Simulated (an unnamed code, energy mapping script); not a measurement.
# CrB2: exchange couplings from total energies

How strongly do the moments of CrB2 couple under PBEsol? The plan is to run several orders and fit a Heisenberg model.

Main program and level: unnamed code; PBEsol; plane waves, collinear spin, no spin–orbit coupling.

**Measured values to reproduce.**

“Low-temperature properties of single-crystal CrB2” (2014, arxiv:1412.1629) reports for CrB2, hexagonal C32 (AlB2-type), by specific heat (float-zoned single crystal, 99% 11B enriched): ordering temperature (Neel temperature, entropy-conserving construction) 88.5 K [from entropy-conserving construction; transition width roughly ±1.5 K].

In doubt: warnings of the run leave room for a lower electronic state (steps 5, 6), so energies may not be the lowest and differences between runs may mislead.

### 1. The structure

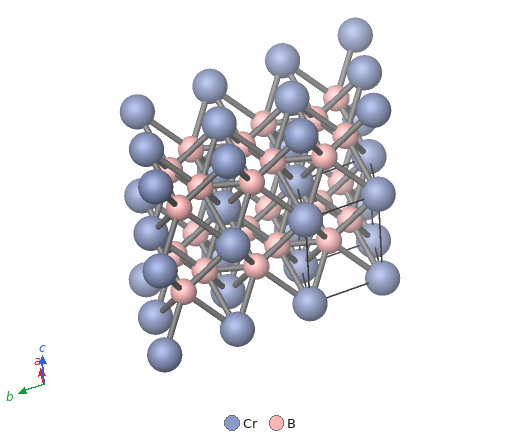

The cell as given, from a free direction (chromium light blue, boron pink). 2×3×2 cells are drawn. Some periodic images of atoms are drawn too.

As a file:

```cif
data_structure
_symmetry_space_group_name_H-M 'P6/mmm'
_symmetry_Int_Tables_number 191
_cell_length_a 2.9700
_cell_length_b 2.9700
_cell_length_c 3.0700
_cell_angle_alpha 90.000
_cell_angle_beta 90.000
_cell_angle_gamma 120.000
_cell_volume 23.45
loop_
_atom_site_label
_atom_site_type_symbol
_atom_site_symmetry_multiplicity
_atom_site_Wyckoff_symbol
_atom_site_fract_x
_atom_site_fract_y
_atom_site_fract_z
_atom_site_occupancy
Cr1 Cr 1 a 0.00000 0.00000 0.00000 1
B1 B 2 d 0.33333 0.66667 0.50000 1
```

No correction acts on the open shell here, which makes this the cheap baseline.

### 2. Parallel start in cell A (6 atoms)

Each cell gets its own parallel run on the same mesh, so that most of the mesh error cancels in the differences.

input.yaml reads:

```yaml
crystal:
  lattice:
    - [2.97, 0.0, 0.0]
    - [1.485, -2.572095449, -3.07]
    - [1.485, 2.572095449, -3.07]
  atoms:
    - { symbol: Cr, position: [0.0, 0.0, 0.0], spin: 2.5 }
    - { symbol: Cr, position: [0.5, 0.5, 0.5], spin: 2.5 }
    - { symbol: B, position: [0.25, 0.416666667, 0.083333334] }
    - { symbol: B, position: [0.75, 0.916666666, 0.583333333] }
    - { symbol: B, position: [0.75, 0.583333334, 0.916666666] }
    - { symbol: B, position: [0.25, 0.083333334, 0.416666666] }
magnetization:
  spin_polarized: true
kpoints:
  mp_grid: { grid: [14, 14, 14] }
hamiltonian:
  xc: pbesol
scf:
  occupations: { method: fermi_dirac, width: 0.1 }
output:
  eigenvalues: true
```

Started as:

```bash
$ dft run input.yaml --threads 4 --pin off --max-ram 8192MiB --backend cpu --events-out ev --progress --plain --runs-dir out
```

Numbers of over 12 decimals in the logs are rounded to 6 here.

The log of the run:

```text
Engine: dft, aarch64-unknown-linux-gnu
Pseudopotentials: kind: paw
Pseudopotential: Cr, paw, valence charge 14, recommended cutoff 420 eV (normal), Cr.paw
Pseudopotential: B, paw, valence charge 3, recommended cutoff 420 eV (normal), B.paw
Functional definition: PBEsol
  exchange = pbesol_x
  correlation = pbesol_c
Crystal: 6 atoms, lattice volume = 46.904 Å³
Basis set: ecut = 420 eV, 907 PW (Γ)
Bands: 29, of which v1, the nominal top of the filled ones, is band 20 counted from 1 (19 counted from 0)
Symmetry: 16 space group operations
Space group: P6/mmm (ITA 191), of the structure as read, at distance tolerance 3.6e-5 Å
Magnetic group: BNS 191.233 (UNI 1463), of the structure as read, at distance tolerance 3.6e-5 Å
k-points: 428 of 2744
Non-local potential: Cr, projectors of the file, l = 0: 3, l = 1: 2, l = 2: 3, l = 3: 1
Non-local potential: B, projectors of the file, l = 0: 2, l = 1: 2, l = 2: 1
PAW form: soft (Blöchl's): semilocal exchange-correlation on the pseudo side does not see the compensation charge
PAW frozen core: Cr, regenerated for the run's functional, and the local potential with it (the file was generated under x = pbe(κ = 0.804, μ = 0.219515), c = pbe(β = 0.066725))
PAW frozen core: B, regenerated for the run's functional, and the local potential with it (the file was generated under x = pbe(κ = 0.804, μ = 0.219515), c = pbe(β = 0.066725))
PAW one-centre angular grid: Cr, 590 points (default); XC on 64 Gauss nodes
PAW one-centre angular grid: B, 110 points (default); XC on 64 Gauss nodes
Initial density: superposition of atomic densities (chi_scale 0.1, normalization cell)
Starting moments: Σ|m| = 5 μB on 2 of 6 sites
Initial wavefunctions: pseudopotential atomic-orbital guess
Functional: x = pbesol(κ = 0.804, μ = 0.123457), c = pbesol(β = 0.046)
SCF iter   1: F=—  HF=-7322.069461 eV  |F-HF|=—  |Δ(HF+E_count)|=         —  Δρ=2.40e-1 (↑2.40e-1 ↓6.53e-2)  dr2=4.58e1  dr2_m=5.11e0  M=1.000 μB ∫|m|=1.088 μB  β_m=0.30  ethr=3.10e-3  ⟨swp⟩=5.6  Hψ=96509  notcnv=0
Mixer restart at iter 1: flushing history
preconditioner: auto → Kerker (q_TF=auto, 2.657 Å⁻¹)  [metal: Δε(μ)=0.001 eV  Ē_g=9.702 eV  σ=0.100 eV  W_gap=0.00  n_scr=16 (ndim 8)  ℏωp=26.6 eV  f_vac=0.000  D(μ)=3.48/eV (n_scr^D=40)]
spin=Collinear: Kerker preconditioning applied to the charge; magnetization (m = ρ↑ − ρ↓) channel mixes plain (no charge-response kernel on spin).
SCF iter   2: F=—  HF=-7314.283062 eV  |F-HF|=—  |Δ(HF+E_count)|=    7.79e0  Δρ=1.12e-1 (↑1.12e-1 ↓4.02e-2)  dr2=1.11e1  dr2_m=1.44e0  M=1.525 μB ∫|m|=1.571 μB  β_m=0.42  ethr=3.10e-3  ⟨swp⟩=3.3  Hψ=64646  notcnv=0  defer=90
SCF iter   3: F=—  HF=-7310.800790 eV  |F-HF|=—  |Δ(HF+E_count)|=    3.48e0  Δρ=2.65e-2 (↑2.65e-2 ↓1.83e-2)  dr2=5.08e-1  dr2_m=4.53e-2  M=2.321 μB ∫|m|=2.411 μB  β_m=0.60  ethr=3.10e-3  ⟨swp⟩=3.3  Hψ=55811  notcnv=0  defer=53
SCF iter   4: F=—  HF=-7311.067565 eV  |F-HF|=—  |Δ(HF+E_count)|=   2.67e-1  Δρ=8.56e-3 (↑7.36e-3 ↓8.56e-3)  dr2=4.97e-2  dr2_m=4.25e-3  M=2.305 μB ∫|m|=2.444 μB  β_m=0.61  ethr=1.27e-3  ⟨swp⟩=2.1  Hψ=54875  notcnv=0  defer=108
SCF iter   5: F=—  HF=-7311.229421 eV  |F-HF|=—  |Δ(HF+E_count)|=   1.62e-1  Δρ=6.96e-3 (↑3.71e-3 ↓6.96e-3)  dr2=4.61e-2  dr2_m=2.17e-3  M=2.287 μB ∫|m|=2.438 μB  β_m=0.80  ethr=1.24e-4  ⟨swp⟩=3.0  Hψ=47612  notcnv=0  defer=108
SCF iter   6: F=—  HF=-7311.271812 eV  |F-HF|=—  |Δ(HF+E_count)|=   4.24e-2  Δρ=3.96e-3 (↑3.96e-3 ↓2.79e-3)  dr2=7.74e-4  dr2_m=4.78e-3  M=2.202 μB ∫|m|=2.342 μB  β_m=0.90  ethr=1.15e-4  ⟨swp⟩=2.2  Hψ=43402  notcnv=0  defer=108
SCF iter   7: F=—  HF=-7311.270894 eV  |F-HF|=—  |Δ(HF+E_count)|=   9.19e-4  Δρ=1.59e-3 (↑1.59e-3 ↓1.27e-3)  dr2=4.36e-5  dr2_m=8.67e-4  M=2.182 μB ∫|m|=2.314 μB  β_m=0.95  ethr=1.93e-6  ⟨swp⟩=2.1  Hψ=41147  notcnv=0  defer=107
SCF iter   8: F=—  HF=-7311.270847 eV  |F-HF|=—  |Δ(HF+E_count)|=   4.67e-5  Δρ=9.74e-4 (↑9.74e-4 ↓7.75e-4)  dr2=1.86e-5  dr2_m=3.25e-4  M=2.170 μB ∫|m|=2.299 μB  β_m=0.98  ethr=1.09e-7  ⟨swp⟩=2.2  Hψ=36205  notcnv=0  defer=107
SCF iter   9: F=—  HF=-7311.270810 eV  |F-HF|=—  |Δ(HF+E_count)|=   3.71e-5  Δρ=1.09e-4 (↑1.09e-4 ↓5.05e-5)  dr2=2.66e-6  dr2_m=2.50e-6  M=2.155 μB ∫|m|=2.279 μB  β_m=0.99  ethr=4.64e-8  ⟨swp⟩=2.3  Hψ=39797  notcnv=0  defer=107
SCF iter  10: F=—  HF=-7311.270809 eV  |F-HF|=—  |Δ(HF+E_count)|=   8.56e-7  Δρ=2.27e-5 (↑1.24e-5 ↓2.27e-5)  dr2=2.14e-7  dr2_m=1.02e-7  M=2.154 μB ∫|m|=2.279 μB  β_m=0.99  ethr=6.64e-9  ⟨swp⟩=2.4  Hψ=38448  notcnv=0  defer=107
SCF iter  11: F=—  HF=-7311.270809 eV  |F-HF|=—  |Δ(HF+E_count)|=   4.68e-8  Δρ=4.21e-6 (↑4.21e-6 ↓3.52e-6)  dr2=2.50e-8  dr2_m=1.27e-9  M=2.154 μB ∫|m|=2.278 μB  β_m=1.00  ethr=5.36e-10  ⟨swp⟩=1.5  Hψ=30097  notcnv=0  defer=107
SCF iter  12: F=-7311.270809 eV  HF=-7311.270809 eV  |F-HF|=4.84e-10  |Δ(HF+E_count)|=   2.70e-9  Δρ=9.71e-7 (↑9.71e-7 ↓5.35e-7)  dr2=5.98e-10  dr2_m=3.98e-11  M=2.154 μB ∫|m|=2.278 μB  ethr=6.24e-11  ⟨swp⟩=1.9  Hψ=70744  notcnv=0
SCF 1 converged in 12 iterations: F = -7311.270809 eV  dr2 = 5.98e-10
  greatest PAW one-centre occupation: 1.000 electrons in one spin orbital (limit 2), on the Cr atom at site 1 (counted from 0), in its partial waves of l = 0
the search or the solves at the SCF's close seem to have found levels that the self-consistency loop had missed (the run counts 11). By its estimate they hold under 1e-12 electrons; where the run keeps them, the occupations were computed again with them
SCF converged after 12 iterations
Magnetization: 2.1537 μB (21.0769 up, 18.9231 down)
Absolute magnetization: 2.2780 μB (∫|ρ↑−ρ↓|, with the PAW one-centre terms)
Spin contamination: 0.0256 ħ² per cell (⟨S²⟩ above its minimum at these occupations)
Per-site moments (μB) at R_I (Å): [(1.010647, 0.949335), (1.010647, 0.949335), (-0.00883734, 0.707326), (-0.00883734, 0.707326), (-0.00883734, 0.707326), (-0.00883734, 0.707326)]
Free energy (F): -7311.270809 eV
Harris-Foulkes:  -7311.270809 eV  (|F-HF|=4.84e-10)
Internal energy: -7311.127701 eV  (E = F + TS)
E sigma→0 (E₀):  -7311.199255 eV
Entropy (-TS):   -0.143108 eV (-23.851 meV/atom)
Fermi energy:    16.408423 eV
--- Per-component energies (eV) ---
  E_band       = -278.766098
  E_kinetic    = 890.188579
  E_local      = -2929.392325  (includes V_loc(G=0)·N_el)
  E_nonlocal   = 206.888188
  E_hartree    = 1278.420180
  E_xc         = -408.904897
  E_vxc        = -512.445635  (∫ρ·V_xc dr)
  E_paw        = -2637.999598  (= ΣΔE_a)
  E_vpaw       = -490.844744  (= ΣTr[D̂ρ^β])
  E_aug_tail   = 0.000790  (compensation charges beyond the density's cutoff)
  E_ewald      = -3710.707461
  E_core_change = 0.378843  (= ΣΔE_core)
  E_smearing   = -0.143108  (= −TS)
  E_closure    = 0.000000  (closes the sum)
  Σ components = -7311.270809   (vs F -7311.270809, Δ=0.00e0)
--- Band table (eV; the first three rows and the last of 856) ---
  k-point 0 ↑: bands = [... 16 lower, 12.7226, 13.6037, 15.9695, 15.9696, 16.2523, 16.5528, 18.5177, 18.5178, ... 5 higher]
  k-point 1 ↑: bands = [... 16 lower, 12.5858, 13.6833, 15.9349, 16.0073, 16.2386, 16.5219, 18.3834, 18.3938, ... 5 higher]
  k-point 2 ↑: bands = [... 16 lower, 12.6267, 13.8074, 15.8282, 16.1044, 16.1966, 16.4288, 18.0840, 18.1252, ... 5 higher]
  k-point 427 ↓: bands = [... 16 lower, 13.0601, 13.0601, 17.4494, 17.4494, 17.5218, 17.5218, 17.9000, 17.9000, ... 5 higher]
```

It took 63 s on 4 threads of Arm Neoverse N1, shared host; peak memory 1 GiB.

In the SCF lines HF is the Harris–Foulkes energy and dr2 the Hartree energy of the density residual, in eV; the loop may stop once dr2 is under the threshold and the program's other checks hold. Hψ counts applications of the Hamiltonian.

Spin moment in the sphere by atom:

```csv
atom,spin moment in the sphere (μB)
Cr1,1.01
Cr2,1.01
B3,-0.01
B4,-0.01
B5,-0.01
B6,-0.01
```

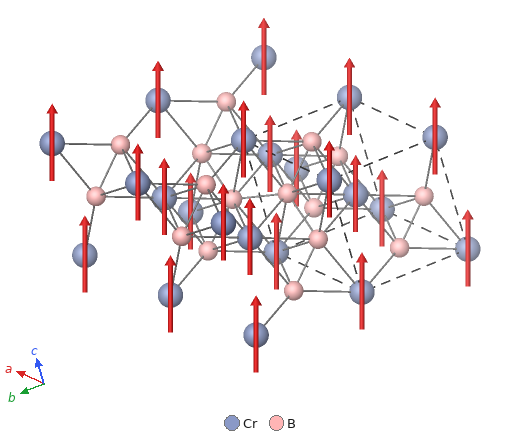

Spin moment in the sphere as arrows, the longest 1.01 μB. Up and down stand for the sign. Arrows give size and sign along the axis of quantisation, drawn up and down the page. 2×2×1 cells are drawn. Some periodic images of atoms are drawn too.

The run ends ferromagnetic.

### 3. Compensated +− start in cell A (6 atoms)

This order reverses 4 of the 6 neighbours at 2.97 Å, 2 of the 2 neighbours at 3.07 Å and 4 of the 12 neighbours at 4.27 Å, counted for an average magnetic atom.

input.yaml: that of step 2 with these lines changed.

```diff
@@ -7,3 +7,3 @@
     - { symbol: Cr, position: [0.0, 0.0, 0.0], spin: 2.5 }
-    - { symbol: Cr, position: [0.5, 0.5, 0.5], spin: 2.5 }
+    - { symbol: Cr, position: [0.5, 0.5, 0.5], spin: -2.5 }
     - { symbol: B, position: [0.25, 0.416666667, 0.083333334] }
```

The log of the run:

```text
[...]
Crystal: 6 atoms, lattice volume = 46.904 Å³
Basis set: ecut = 420 eV, 907 PW (Γ)
Bands: 29, of which v1, the nominal top of the filled ones, is band 20 counted from 1 (19 counted from 0)
Symmetry: 8 space group operations
[...]
k-points: 428 of 2744
[...]
Starting moments: Σ|m| = 5 μB on 2 of 6 sites
Starting magnetic order: antiferromagnet; a translation exchanges its spin sublattices: spin-degenerate at every k-point
[...]
WARN: the translation (0.5, 0.5, 0.5) carries every atom to within crystal.symmetry.tolerance of an atom of its element with the starting moment reversed, but both spin channels are solved: site 4 translated lies 8.66e-10 (fractional; 3.07e-9 Å) from site 5 (counted from 0 in this solve's list of atoms, which can differ from the deck's where the deck declares a space group, asks for a supercell or sets defects), and  [...]
SCF iter   1: F=—  HF=-7321.965005 eV  |F-HF|=—  |Δ(HF+E_count)|=         —  Δρ=1.72e-1 (↑1.72e-1 ↓1.72e-1)  dr2=4.60e1  dr2_m=4.47e0  M=-0.000 μB ∫|m|=1.319 μB  β_m=0.30  ethr=3.10e-3  ⟨swp⟩=5.7  Hψ=99564  notcnv=0  defer=2
[...]
SCF iter  15: F=-7311.244108 eV  HF=-7311.244108 eV  |F-HF|=1.24e-9  |Δ(HF+E_count)|=   1.43e-9  Δρ=7.50e-7 (↑6.28e-7 ↓7.50e-7)  dr2=1.35e-9  dr2_m=1.07e-11  M=0.000 μB ∫|m|=2.583 μB  ethr=2.55e-11  ⟨swp⟩=1.0  Hψ=68388  notcnv=0
SCF 1 converged in 15 iterations: F = -7311.244108 eV  dr2 = 1.35e-9
[...]
SCF converged after 15 iterations
an eigenvalue changed by more than its tolerance at an iteration that met the thresholds in force, so the SCF went on 2 times, its first undamped step at iteration 13: the last check found none over its tolerance
Magnetization: 0.0000 μB (20.0000 up, 20.0000 down)
Absolute magnetization: 2.5867 μB (∫|ρ↑−ρ↓|, with the PAW one-centre terms)
[...]
Per-site moments (μB) at R_I (Å): [(1.111847, 0.949335), (-1.111843, 0.949335), (5.3867385128378546e-8, 0.707326), (5.3867385216075467e-8, 0.707326), (5.3867385134828913e-8, 0.707326), (5.386738516629706e-8, 0.707326)]
Free energy (F): -7311.244108 eV
[...]
Internal energy: -7311.107304 eV  (E = F + TS)
E sigma→0 (E₀):  -7311.175706 eV
Entropy (-TS):   -0.136804 eV (-22.801 meV/atom)
Fermi energy:    16.517869 eV
[...]
--- Band table (eV; the first three rows and the last of 856) ---
  k-point 0 ↑: bands = [... 16 lower, 13.1209, 13.6355, 16.2431, 16.3148, 17.0140, 17.0717, 18.7473, 18.9112, ... 5 higher]
  k-point 1 ↑: bands = [... 16 lower, 12.8972, 13.8062, 16.2736, 16.2768, 16.9778, 17.0569, 18.6224, 18.7871, ... 5 higher]
  k-point 2 ↑: bands = [... 16 lower, 12.8054, 14.0270, 16.1548, 16.3474, 16.8822, 17.0167, 18.3364, 18.5141, ... 5 higher]
  k-point 427 ↓: bands = [... 16 lower, 12.7240, 12.7267, 16.2714, 16.6839, 17.1948, 17.3713, 17.5676, 17.6897, ... 5 higher]
```

Run time: 81 s. Hardware: 4 threads; peak memory 1.1 GiB; 4.9 min of CPU time.

Spin moment in the sphere by atom:

```csv
atom,spin moment in the sphere (μB)
Cr1,1.11
Cr2,-1.11
B3,0.00
B4,0.00
B5,0.00
B6,0.00
```

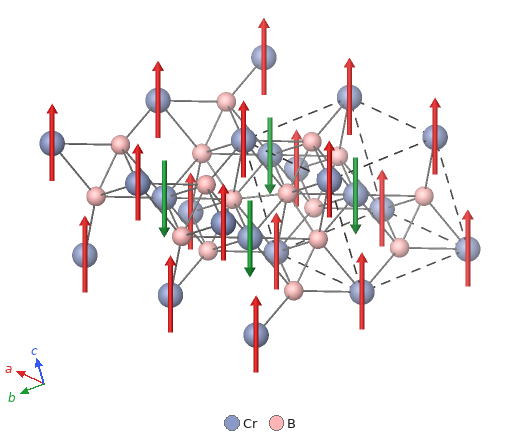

Spin moment in the sphere as arrows, the longest 1.11 μB. Up and down stand for the sign. Arrows give size and sign along the axis of quantisation, drawn up and down the page. The two directions have two colours. 2×2×1 cells are drawn. Some periodic images of atoms are drawn too.

The run ends antiferromagnetic, 11.77 meV a magnetic atom above the parallel order of its cell (energies taken at zero occupation width, not the printed F).

### 4. Order 3: parallel, cell B of 6 atoms

A new cell needs its own zero of energy.

This run holds the same structure in another cell (b 4.272 → 2.970 Å, c 4.272 → 6.140 Å, α 74.0 → 90.0°, β 69.7 → 90.0°, γ 69.7 → 120.0°).

input.yaml, the sections that differ from step 3:

```yaml
crystal:
  lattice:
    - [2.97, 0.0, 0.0]
    - [-1.485, 2.572095449, 0.0]
    - [0.0, 0.0, 6.14]
  atoms:
    - { symbol: Cr, position: [0.0, 0.0, 0.0], spin: 2.5 }
    - { symbol: Cr, position: [0.0, 0.0, 0.5], spin: 2.5 }
    - { symbol: B, position: [0.333333333, 0.666666667, 0.25] }
    - { symbol: B, position: [0.333333333, 0.666666667, 0.75] }
    - { symbol: B, position: [0.666666667, 0.333333333, 0.25] }
    - { symbol: B, position: [0.666666667, 0.333333333, 0.75] }
kpoints:
  mp_grid: { grid: [15, 15, 7] }
# magnetization, hamiltonian, scf, output: as in step 3
```

The log of the run:

```text
[...]
Crystal: 6 atoms, lattice volume = 46.904 Å³
Basis set: ecut = 420 eV, 909 PW (Γ)
Bands: 29, of which v1, the nominal top of the filled ones, is band 20 counted from 1 (19 counted from 0)
Symmetry: 48 space group operations
[...]
k-points: 108 of 1575
[...]
Starting moments: Σ|m| = 5 μB on 2 of 6 sites
[...]
k-point 0 ↑: bands = [... 16 lower, 14.3813, 14.7534, 14.7534, 15.4810, 15.4810, 15.8428, 15.9696, 15.9696, ... 5 higher]
  k-point 1 ↑: bands = [... 16 lower, 14.4038, 14.4401, 14.4401, 15.7696, 15.8574, 15.8574, 15.8707, 15.8707, ... 5 higher]
  k-point 2 ↑: bands = [... 16 lower, 14.4456, 14.6118, 14.6118, 15.5634, 15.5730, 15.5730, 16.4931, 16.4931, ... 5 higher]
  k-point 107 ↓: bands = [... 16 lower, 13.0910, 13.0910, 17.4912, 17.5110, 17.5110, 17.6219, 17.9436, 17.9436, ... 5 higher]
[key lines of the parts left out:]
SCF converged after 12 iterations
Magnetization: 2.1533 μB (21.0767 up, 18.9233 down)
Free energy (F): -7311.270863 eV
Fermi energy:    16.408659 eV
```

Run time: 14 s. Hardware: 4 threads; peak memory 0.51 GiB.

The run ends ferromagnetic. For each magnetic atom its energy differs from the parallel run of the first cell by -0.04 meV, an error that one common reference would have brought in.

### 5. Order 4: compensated +−, cell B of 6 atoms

This order reverses 0 of the 6 neighbours at 2.97 Å, 2 of the 2 neighbours at 3.07 Å and 12 of the 12 neighbours at 4.27 Å, counted for an average magnetic atom.

input.yaml: that of step 4 with these lines changed.

```diff
@@ -7,3 +7,3 @@
     - { symbol: Cr, position: [0.0, 0.0, 0.0], spin: 2.5 }
-    - { symbol: Cr, position: [0.0, 0.0, 0.5], spin: 2.5 }
+    - { symbol: Cr, position: [0.0, 0.0, 0.5], spin: -2.5 }
     - { symbol: B, position: [0.333333333, 0.666666667, 0.25] }
```

The log of the run:

```text
[...]
Crystal: 6 atoms, lattice volume = 46.904 Å³
Basis set: ecut = 420 eV, 909 PW (Γ)
Bands: 29, of which v1, the nominal top of the filled ones, is band 20 counted from 1 (19 counted from 0)
Symmetry: 24 space group operations
[...]
k-points: 108 of 1575
[...]
Starting moments: Σ|m| = 5 μB on 2 of 6 sites
[...]
k-point 0 ↑: bands = [... 16 lower, 14.5542, 15.2356, 15.2356, 15.4899, 15.4899, 16.4013, 16.4013, 16.5898, ... 5 higher]
  k-point 1 ↑: bands = [... 16 lower, 14.6061, 14.7341, 14.7341, 16.0332, 16.0332, 16.2884, 16.2884, 16.5308, ... 5 higher]
  k-point 2 ↑: bands = [... 16 lower, 14.6465, 14.7484, 14.7484, 16.0194, 16.0194, 16.3770, 16.6874, 16.6874, ... 5 higher]
  k-point 107 ↓: bands = [... 16 lower, 12.8943, 12.8943, 16.0451, 16.9988, 16.9988, 17.4705, 17.6220, 17.6220, ... 5 higher]
[key lines of the parts left out:]
SCF converged after 15 iterations
Magnetization: 0.0004 μB (20.0002 up, 19.9998 down)
Free energy (F): -7311.232095 eV
Fermi energy:    16.414095 eV
```

Wall time 18 s (4 threads); peak memory 0.54 GiB; 67 s of CPU time.

The run ends antiferromagnetic, 26.72 meV a magnetic atom above the parallel order of its cell (energies taken at zero occupation width, not the printed F).

### 6. Order 5: parallel, cell C of 6 atoms

A new cell needs its own zero of energy.

This run holds the same structure in another cell (b 2.970 → 3.070 Å, c 6.140 → 5.144 Å, γ 120.0 → 90.0°).

input.yaml, the sections that differ from step 5:

```yaml
crystal:
  lattice:
    - [-2.97, 0.0, 0.0]
    - [0.0, 0.0, -3.07]
    - [0.0, -5.144190898, 0.0]
  atoms:
    - { symbol: Cr, position: [0.5, 0.0, 0.5], spin: 2.5 }
    - { symbol: Cr, position: [0.0, 0.0, 0.0], spin: 2.5 }
    - { symbol: B, position: [0.500000001, 0.5, 0.166666666] }
    - { symbol: B, position: [0.0, 0.5, 0.666666666] }
    - { symbol: B, position: [0.0, 0.5, 0.333333334] }
    - { symbol: B, position: [0.499999999, 0.5, 0.833333334] }
kpoints:
  mp_grid: { grid: [13, 13, 8] }
# magnetization, hamiltonian, scf, output: as in step 5
```

The log of the run:

```text
[...]
Crystal: 6 atoms, lattice volume = 46.904 Å³
Basis set: ecut = 420 eV, 895 PW (Γ)
Bands: 29, of which v1, the nominal top of the filled ones, is band 20 counted from 1 (19 counted from 0)
Symmetry: 16 space group operations
[...]
k-points: 245 of 1352
[...]
Starting moments: Σ|m| = 5 μB on 2 of 6 sites
[...]
k-point 0 ↑: bands = [... 16 lower, 12.7207, 13.6037, 15.5923, 15.9671, 15.9674, 16.4173, 16.9092, 18.5165, ... 5 higher]
  k-point 1 ↑: bands = [... 16 lower, 12.7482, 13.4878, 15.6061, 15.9526, 16.1651, 16.4223, 16.8415, 18.1958, ... 5 higher]
  k-point 2 ↑: bands = [... 16 lower, 12.8229, 13.2293, 15.6454, 15.9106, 16.4531, 16.6628, 16.6895, 17.5622, ... 5 higher]
  k-point 244 ↓: bands = [... 16 lower, 12.2056, 12.2056, 17.5745, 17.5745, 17.8203, 17.8203, 19.3259, 19.3259, ... 5 higher]
[key lines of the parts left out:]
SCF converged after 12 iterations
Magnetization: 2.1667 μB (21.0834 up, 18.9166 down)
Free energy (F): -7311.271022 eV
Fermi energy:    16.408244 eV
```

It took 35 s on 4 threads; peak memory 0.74 GiB.

The run ends ferromagnetic. For each magnetic atom its energy differs from the parallel run of the first cell by -0.23 meV, an error that one common reference would have brought in.

(Continued in part 2 of 2.)

[Logs and program files are shortened in this print: banners, set-up blocks, solver, clock and traceback lines can be left out without a mark of their own.]

[Logs are printed without paths, hosts, clocks, repeated set-up lines and the standing remarks that a program may print on its own settings, such as how far it seeks lower states.]

[Hosts, paths, dates, database ids (printed as entryN), source tags and the programs' standing remarks are cut or masked in the printed files.]

[Where a cell is said to come from a database of computed structures, the database is the Materials Project.]
